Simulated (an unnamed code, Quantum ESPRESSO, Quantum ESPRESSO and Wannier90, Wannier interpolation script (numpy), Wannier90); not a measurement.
# SnAs: intrinsic spin Hall effect

How well does SnAs turn a charge current into a spin current?

Program: Quantum ESPRESSO and Wannier90. Level of theory: PBE, plane waves, spinors with spin–orbit coupling; Wannier interpolation. Results are calculated unless marked as measured.

The database entry behind the starting cell differs from later determinations by our own check (an axis about 0.7 % short against later determinations), so it need not match the best structure at ambient conditions.

### Step 1. The starting structure

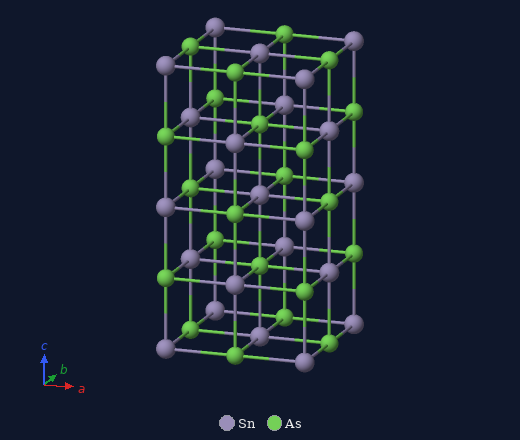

The cell as given, slightly off an axis (tin purple, arsenic green). 1×1×2 cells are drawn. This picture shows the conventional cell, with its axes. Some periodic images of atoms are drawn too.

Structure file:

```cif
data_structure
_symmetry_space_group_name_H-M 'P 1'
_symmetry_Int_Tables_number 1
_cell_length_a 4.0171
_cell_length_b 4.0171
_cell_length_c 4.0171
_cell_angle_alpha 60.000
_cell_angle_beta 60.000
_cell_angle_gamma 60.000
_cell_volume 45.84
loop_
_atom_site_label
_atom_site_type_symbol
_atom_site_fract_x
_atom_site_fract_y
_atom_site_fract_z
_atom_site_occupancy
Sn1 Sn 0.00000 0.00000 0.00000 1
As2 As 0.50000 0.50000 0.50000 1
```

The cell is taken from the Crystallography Open Database. 

### Step 2. Self-consistent run

Without spin–orbit coupling the spin Hall conductivity of a non-magnetic crystal vanishes, so the run uses two-component states. It also sets the energy scale for the windows of the Wannier step.

Input file scf.in:

```
&control
  calculation = 'scf', prefix = 'w', outdir = './tmp', pseudo_dir = './pseudo'
/
&system
  ibrav = 0, nat = 2, ntyp = 2
  ecutwfc = 71
  occupations = 'smearing', smearing = 'fd', degauss = 0.003675
  nbnd = 39
  noncolin = .true., lspinorb = .true.
/
&electrons
  conv_thr = 1e-09, mixing_beta = 0.4, mixing_mode = 'plain', electron_maxstep = 100
/
CELL_PARAMETERS angstrom
 0.00000000 2.84050000 2.84050000
 2.84050000 0.00000000 2.84050000
 2.84050000 2.84050000 0.00000000
ATOMIC_SPECIES
 Sn 1.0 Sn.upf
 As 1.0 As.upf
ATOMIC_POSITIONS crystal
 Sn 0.00000000 0.00000000 0.00000000
 As 0.50000000 0.50000000 0.50000000
K_POINTS automatic
 6 6 6 0 0 0
```

Command:

```
> OMP_NUM_THREADS=1 mpirun -n 2 pw.x -nk 2 -in scf.in > scf.out
```

The program printed:

```text
[excerpt: banner, timings and solver notes left out]
Program PWSCF v.7.5 starts
     bravais-lattice index     =            0
     lattice parameter (alat)  =       7.5912  a.u.
     unit-cell volume          =     309.3221 (a.u.)^3
     number of atoms/cell      =            2
     number of atomic types    =            2
     number of electrons       =        29.00
     number of Kohn-Sham states=           39
     kinetic-energy cutoff     =      71.0000  Ry
     charge density cutoff     =     284.0000  Ry
     scf convergence threshold =      1.0E-09
     mixing beta               =       0.4000
     number of iterations used =            8  plain     mixing
     Exchange-correlation= PBE
                           (   1   4   3   4   0   0   0)
     Non magnetic calculation with spin-orbit
     celldm(1)=   7.591169  celldm(2)=   0.000000  celldm(3)=   0.000000
     celldm(4)=   0.000000  celldm(5)=   0.000000  celldm(6)=   0.000000
     crystal axes: (cart. coord. in units of alat)
               a(1) = (   0.000000   0.707107   0.707107 )
               a(2) = (   0.707107   0.000000   0.707107 )
               a(3) = (   0.707107   0.707107   0.000000 )
     reciprocal axes: (cart. coord. in units 2 pi/alat)
               b(1) = ( -0.707107  0.707107  0.707107 )
               b(2) = (  0.707107 -0.707107  0.707107 )
               b(3) = (  0.707107  0.707107 -0.707107 )
     PseudoPot. # 1 for Sn read from file:
     ./pseudo/Sn.upf
     Pseudo is Norm-conserving + core correction, Zval = 14.0
     Generated using ONCVPSP code by D. R. Hamann
     PseudoPot. # 2 for As read from file:
     ./pseudo/As.upf
     Pseudo is Norm-conserving + core correction, Zval = 15.0
     Generated using ONCVPSP code by D. R. Hamann
     atomic species   valence    mass     pseudopotential
     Sn               14.00     1.00000     Sn( 1.00)
     As               15.00     1.00000     As( 1.00)
     48 Sym. Ops., with inversion, found
   Cartesian axes
     site n.     atom                  positions (alat units)
         1        Sn     tau(   1) = (   0.0000000   0.0000000   0.0000000  )
         2        As     tau(   2) = (   0.7071068   0.7071068   0.7071068  )
     number of k points=    16  Fermi-Dirac smearing, width (Ry)=  0.0037
                       cart. coord. in units 2pi/alat
        k(    1) = (   0.0000000   0.0000000   0.0000000), wk =   0.0046296
        k(    2) = (   0.1178511   0.1178511  -0.1178511), wk =   0.0370370
[... cut ...]
   -23.5594 -23.5594 -10.4183 -10.4183 -10.4091 -10.4091  -9.4015  -9.4015
    -9.3811  -9.3811  -9.3467  -9.3467   1.1425   1.1425   5.7951   5.7951
     6.2761   6.2761   8.2426   8.2426   8.5106   8.5106  14.4709  14.4709
    19.2000  19.2000  19.7699  19.7699  21.0550  21.0550  23.6352
          k =-0.2357-0.4714 0.7071 (  3127 PWs)   bands (ev):
   -24.2896 -24.2896 -24.2893 -24.2893 -23.5631 -23.5631 -23.5627 -23.5627
   -23.5594 -23.5594 -10.4165 -10.4165 -10.4100 -10.4100  -9.3939  -9.3939
    -9.3786  -9.3786  -9.3585  -9.3585   0.4455   0.4455   4.7587   4.7587
     7.9288   7.9288   8.7575   8.7575  11.5798  11.5798  14.7175  14.7175
    16.5430  16.5430  17.4598  17.4598  19.2011  19.2011  22.4800
          k =-0.1179-0.3536 0.5893 (  3128 PWs)   bands (ev):
   -24.2899 -24.2899 -24.2890 -24.2890 -23.5632 -23.5632 -23.5625 -23.5625
   -23.5596 -23.5596 -10.4163 -10.4163 -10.4097 -10.4097  -9.3950  -9.3950
    -9.3772  -9.3772  -9.3577  -9.3577   1.1056   1.1056   4.0766   4.0766
     7.5183   7.5183   7.9014   7.9014  12.5733  12.5733  13.6656  13.6656
    17.6855  17.6855  18.2483  18.2483  19.7087  19.7087  19.9230
          k =-0.7071 0.2357 0.0000 (  3142 PWs)   bands (ev):
   -24.2903 -24.2903 -24.2897 -24.2897 -23.5637 -23.5637 -23.5633 -23.5633
   -23.5599 -23.5599 -10.4164 -10.4164 -10.4099 -10.4099  -9.3975  -9.3975
    -9.3791  -9.3791  -9.3530  -9.3530   1.2858   1.2858   4.9522   4.9522
     6.2646   6.2646   7.4760   7.4760  11.0979  11.0979  15.8134  15.8134
    16.1944  16.1944  19.4871  19.4871  20.0734  20.0734  21.9382
     the Fermi energy is    11.4876 ev
!    total energy              =    -369.61954222 Ry
     estimated scf accuracy    <          7.1E-11 Ry
     smearing contrib. (-TS)   =      -0.00049751 Ry
     internal energy E=F+TS    =    -369.61904472 Ry
     The total energy is F=E-TS. E is the sum of the following terms:
     one-electron contribution =    -147.90187780 Ry
     hartree contribution      =      92.32813963 Ry
     xc contribution           =     -91.61438513 Ry
     ewald contribution        =    -222.43092141 Ry
     convergence has been achieved in   9 iterations
     XML data file, charge density, pseudopotentials, collected wavefunctions
     Called by init_run:
     Called by electrons:
     Called by c_bands:
     Called by *egterg:
     Called by h_psi:
                                        0.00s GPU  (     327 calls)
     General routines
     Parallel routines
=------------------------------------------------------------------------------=
   JOB DONE.
=------------------------------------------------------------------------------=
=------------------------------------------------------------------------------=
   JOB DONE.
=------------------------------------------------------------------------------=
```

It took 47 s on 2 MPI ranks of Arm Neoverse V1, shared host; 94 s of CPU time.

Numbers from this step:

```yaml
fermi_energy: 11.49 eV
```

The run, held to time reversal, converged; its Fermi energy lies at 11.49 eV on this program's zero.

### Step 3. States along a path

A path that lies mostly off the mesh serves as the test of the interpolation.

Input file bands.in:

```
&control
  calculation = 'bands', prefix = 'w', outdir = './tmp', pseudo_dir = './pseudo', verbosity = 'low'
/
&system
  ibrav = 0, nat = 2, ntyp = 2
  ecutwfc = 71
  occupations = 'smearing', smearing = 'fd', degauss = 0.003675
  nbnd = 39
  noncolin = .true., lspinorb = .true.
/
&electrons
  conv_thr = 1e-09, mixing_beta = 0.4, mixing_mode = 'plain', electron_maxstep = 100, diago_full_acc = .true.
/
CELL_PARAMETERS angstrom
 0.00000000 2.84050000 2.84050000
 2.84050000 0.00000000 2.84050000
 2.84050000 2.84050000 0.00000000
ATOMIC_SPECIES
 Sn 1.0 Sn.upf
 As 1.0 As.upf
ATOMIC_POSITIONS crystal
 Sn 0.00000000 0.00000000 0.00000000
 As 0.50000000 0.50000000 0.50000000
K_POINTS crystal_b
6
 0.00000000 0.00000000 0.00000000 10
 0.50000000 0.00000000 0.50000000 10
 0.62500000 0.25000000 0.62500000 10
 0.37500000 0.37500000 0.75000000 10
 0.00000000 0.00000000 0.00000000 10
 0.50000000 0.50000000 0.50000000 10
```

Command:

```
> OMP_NUM_THREADS=1 mpirun -n 2 pw.x -nk 2 -in bands.in > bands.out
```

The program printed:

```text
[excerpt: banner, timings and solver notes left out]
[banner, memory and clock lines left out]
     bravais-lattice index     =            0
     lattice parameter (alat)  =       7.5912  a.u.
     unit-cell volume          =     309.3221 (a.u.)^3
     number of atoms/cell      =            2
     number of atomic types    =            2
     number of electrons       =        29.00
     number of Kohn-Sham states=           39
     kinetic-energy cutoff     =      71.0000  Ry
     charge density cutoff     =     284.0000  Ry
     Exchange-correlation= PBE
[...]
13.4296  13.4296  14.3364  14.3364  21.2749  21.2749  22.4079
          k = 0.3536 0.3536 0.3536 (  3142 PWs)   bands (ev):
   -24.2902 -24.2902 -24.2899 -24.2899 -23.5639 -23.5639 -23.5628 -23.5628
   -23.5604 -23.5604 -10.4192 -10.4192 -10.4071 -10.4071  -9.3972  -9.3972
    -9.3707  -9.3707  -9.3622  -9.3622   0.5497   0.5497   3.1810   3.1810
    11.0184  11.0184  11.2070  11.2070  12.5769  12.5769  13.0556  13.0556
    13.3479  13.3479  14.2916  14.2916  21.7442  21.7442  22.9411
     XML data file, pseudopotentials, collected wavefunctions
                                        0.00s GPU  (    1273 calls)
                                        0.00s GPU  (    1273 calls)
```

Run time: 1.9 min. Hardware: 2 MPI ranks; 3.8 min of CPU time.

### Step 4. Non-self-consistent run

This interface needs every point of a uniform mesh, without symmetry, and many empty states for the outer window.

Input file nscf.in:

```
&control
  calculation = 'nscf', prefix = 'w', outdir = './tmp', pseudo_dir = './pseudo', verbosity = 'low'
/
&system
  ibrav = 0, nat = 2, ntyp = 2
  ecutwfc = 71
  occupations = 'smearing', smearing = 'fd', degauss = 0.003675
  nbnd = 46
  noncolin = .true., lspinorb = .true.
  nosym = .true., noinv = .true.
/
&electrons
  conv_thr = 1e-09, mixing_beta = 0.4, mixing_mode = 'plain', electron_maxstep = 100, diago_full_acc = .true.
/
CELL_PARAMETERS angstrom
 0.00000000 2.84050000 2.84050000
 2.84050000 0.00000000 2.84050000
 2.84050000 2.84050000 0.00000000
ATOMIC_SPECIES
 Sn 1.0 Sn.upf
 As 1.0 As.upf
ATOMIC_POSITIONS crystal
 Sn 0.00000000 0.00000000 0.00000000
 As 0.50000000 0.50000000 0.50000000
K_POINTS crystal
64
 0.0000000000 0.0000000000 0.0000000000 0.01562500
 0.0000000000 0.0000000000 0.2500000000 0.01562500
 0.0000000000 0.0000000000 0.5000000000 0.01562500
 ... (the rest of the uniform mesh)
```

Command:

```
> OMP_NUM_THREADS=1 mpirun -n 2 pw.x -nk 2 -in nscf.in > nscf.out
```

The program printed:

```text
[excerpt: banner, timings and solver notes left out]
[banner, memory and clock lines left out]
     bravais-lattice index     =            0
     lattice parameter (alat)  =       7.5912  a.u.
     unit-cell volume          =     309.3221 (a.u.)^3
     number of atoms/cell      =            2
     number of atomic types    =            2
     number of electrons       =        29.00
     number of Kohn-Sham states=           46
     kinetic-energy cutoff     =      71.0000  Ry
     charge density cutoff     =     284.0000  Ry
[...]
-23.5597 -23.5597 -10.4174 -10.4174 -10.4113 -10.4113  -9.3893  -9.3893
    -9.3762  -9.3762  -9.3697  -9.3697  -0.8437  -0.8437   5.8564   5.8564
    10.6211  10.6211  10.8901  10.8901  12.4962  12.4962  14.5620  14.5620
    14.9885  14.9885  15.3435  15.3435  18.4299  18.4299  19.4212  19.4212
    19.4215  19.4215  24.3881  24.3881  24.6619  24.6619
     the Fermi energy is    11.2118 ev
     (compare with:    11.4876 eV, computed in scf)
     XML data file, pseudopotentials, collected wavefunctions
                                        0.00s GPU  (    1346 calls)
                                        0.00s GPU  (    1346 calls)
```

Wall time 2.6 min (2 MPI ranks).

### Step 5. Overlaps, projections and spin matrices

Overlaps between neighbouring points give spreads and the position operator; the spin matrices serve the spin current.

Input file pw2wan.in:

```
&inputpp
  outdir = './tmp', prefix = 'w', seedname = 'w'
  write_mmn = .true., write_amn = .true., write_spn = .true., spn_formatted = .true.
/
```

Command:

```
> OMP_NUM_THREADS=1 mpirun -n 2 pw2wannier90.x -in pw2wan.in > pw2wannier90.out
```

The program printed:

```text
[excerpt: banner, timings and solver notes left out]
[banner, memory and clock lines left out]
     Reading nscf_save data
     ./tmp/w.save/
     IMPORTANT: XC functional enforced from input :
     Exchange-correlation= PBE
                           (   1   4   3   4   0   0   0)
     Any further DFT definition will be discarded
     Please, verify this is what you really want
     Reading collected, re-writing distributed wavefunctions
      Spin CASE ( non-collinear )
  Wannier mode is: standalone
  -----------------
  *** Reading nnkp
  -----------------
[...]
0.000000    0.000000    0.000000  1  1  1    1.000000
[... cut ...]
  *** Compute  A projections
  Number of local k points =       64
  AMN calculated
  ---------------
  *** Compute  M
  ---------------
  Number of local k points =       64
  MMN calculated
  ------------------
  *** Compute  Spin
  ------------------
  Number of local k points =       64
  SPIN calculated
  *** Orbital terms are not computed
  *** SHC terms are not computed
  ----------------
  *** Write bands
  ----------------
  *** Plot info is not printed
  *** Parity info is not printed
  ------------
  *** Stop pp
  ------------
     Internal routines:
     Internal routines:
```

It took 28 s on 2 MPI ranks.

### Step 6. Wannier90

Wannier90 first disentangles the subspace, then fixes the gauge.

Input file w.win:

```
num_wann = 16
num_bands = 26
exclude_bands = 1-20
dis_win_max = 20.69
dis_froz_max = 14.19
dis_num_iter = 200
dis_conv_tol = 1e-7
dis_mix_ratio = 0.8
num_iter = 200
conv_tol = 1e-6
conv_window = 4
num_print_cycles = 50
guiding_centres = true
spinors = true
spn_formatted = true
write_u_matrices = true
begin projections
f=0.000000,0.000000,0.000000:s;p
f=0.500000,0.500000,0.500000:s;p
end projections
begin unit_cell_cart
ang
 0.00000000 2.84050000 2.84050000
 2.84050000 0.00000000 2.84050000
 2.84050000 2.84050000 0.00000000
end unit_cell_cart
begin atoms_frac
Sn 0.00000000 0.00000000 0.00000000
As 0.50000000 0.50000000 0.50000000
end atoms_frac
mp_grid = 4 4 4
begin kpoints
 0.0000000000 0.0000000000 0.0000000000
 0.0000000000 0.0000000000 0.2500000000
 0.0000000000 0.0000000000 0.5000000000
 ... (the rest of the uniform mesh)
end kpoints
```

Command:

```
> OMP_NUM_THREADS=1 mpirun -n 2 wannier90.x w > wannier90.out
```

The program printed:

```text
[excerpt: banners, tables of k-points and intermediate centres left out]
                                    SYSTEM
                                    ------
                              Lattice Vectors (Ang)
                    a_1     0.000000   2.840500   2.840500
                    a_2     2.840500   0.000000   2.840500
                    a_3     2.840500   2.840500   0.000000
                   Unit Cell Volume:      45.83681  (Ang^3)
                        Reciprocal-Space Vectors (Ang^-1)
                    b_1    -1.106000   1.106000   1.106000
                    b_2     1.106000  -1.106000   1.106000
                    b_3     1.106000   1.106000  -1.106000
 *----------------------------------------------------------------------------*
 |   Site       Fractional Coordinate          Cartesian Coordinate (Ang)     |
 +----------------------------------------------------------------------------+
 | sn   1   0.00000   0.00000   0.00000   |    0.00000   0.00000   0.00000    |
 | as   1   0.50000   0.50000   0.50000   |    2.84050   2.84050   2.84050    |
 *----------------------------------------------------------------------------*
                                ------------
                                K-POINT GRID
                                ------------
             Grid size =  4 x  4 x  4      Total points =   64
 *---------------------------------- MAIN ------------------------------------*
 |  Number of Wannier Functions               :                16             |
 |  Number of Objective Wannier Functions     :                16             |
 |  Number of input Bloch states              :                26             |
[... cut ...]
 +---------------------------------------------------------------------+<-- DIS
 |  Iter     Omega_I(i-1)      Omega_I(i)      Delta (frac.)   |<-- DIS
 +---------------------------------------------------------------------+<-- DIS
[... further iterations ...]
             <<<      Delta < 1.000E-07  over  3 iterations     >>>
             <<< Disentanglement convergence criteria satisfied >>>
        Final Omega_I    26.11904395 (Ang^2)
 +----------------------------------------------------------------------------+
 Writing checkpoint file w.chk... done
 *------------------------------- WANNIERISE ---------------------------------*
[... further iterations ...]
 Initial State
[... further iterations ...]
    100    -0.109E-03     0.0529689511       39.2474854398  <-- CONV
    150    -0.107E-02     0.1601460509       39.2543940062  <-- CONV
    200    -0.834E-04     0.0380010992       39.2456880448  <-- CONV
 Final State
  WF centre and spread    1  ( -0.002955,  0.000829,  0.000898 )     1.55938021
  WF centre and spread    2  (  0.001022,  0.000164,  0.002514 )     1.55865734
  WF centre and spread    3  ( -0.000174,  0.000258, -0.001084 )     3.05283374
  WF centre and spread    4  (  0.000135,  0.000560, -0.002782 )     3.05267388
  WF centre and spread    5  (  0.003263,  0.000115,  0.000196 )     3.09519364
  WF centre and spread    6  ( -0.001121, -0.000182,  0.000099 )     3.06753712
  WF centre and spread    7  (  0.000088, -0.000986,  0.001115 )     3.07774714
  WF centre and spread    8  (  0.000017, -0.000277, -0.000408 )     3.05834497
  WF centre and spread    9  (  2.839379,  2.841291,  2.840590 )     1.17013617
  WF centre and spread   10  (  2.840302,  2.841679,  2.840615 )     1.17064104
  WF centre and spread   11  (  2.840855,  2.840174,  2.840431 )     2.57567786
  WF centre and spread   12  (  2.840035,  2.840398,  2.840388 )     2.57617160
  WF centre and spread   13  (  2.841766,  2.846329,  2.850523 )     2.54093694
  WF centre and spread   14  (  2.840458,  2.843411,  2.838120 )     2.56444615
  WF centre and spread   15  (  2.840872,  2.839553,  2.837479 )     2.55594824
  WF centre and spread   16  (  2.838890,  2.838160,  2.842589 )     2.56936200
  Sum of centres and spreads ( 22.722832, 22.731477, 22.731281 )    39.24568804
         Spreads (Ang^2)       Omega I      =    26.119043948
        ================       Omega D      =     0.010454391
                               Omega OD     =    13.116189706
    Final Spread (Ang^2)       Omega Total  =    39.245688045
 Writing checkpoint file w.chk... done
 *---------------------------------------------------------------------------*
 |                               PLOTTING                                    |
 *---------------------------------------------------------------------------*
 All done: wannier90 exiting
```

This step gave:

| Item | Value |
| --- | --- |
| gauge-invariant spread | 26.12 Å² |
| diagonal spread | 0.01045 Å² |
| off-diagonal spread | 13.12 Å² |
| total spread | 39.25 Å² |

[end of part 1 of 2]

[Logs and program files are shortened in this print: banners, set-up blocks, solver, clock and traceback lines can be left out without a mark of their own.]

[Logs are printed without paths, hosts, clocks, repeated set-up lines and the standing remarks that a program may print on its own settings, such as how far it seeks lower states.]

[Hosts, paths, dates, database ids (printed as entryN), source tags and the programs' standing remarks are cut or masked in the printed files.]

[Where a cell is said to come from a database of computed structures, the database is the Materials Project.]

[Lattice constants of own cells that a recipe calls measured were typed without a cited source.]
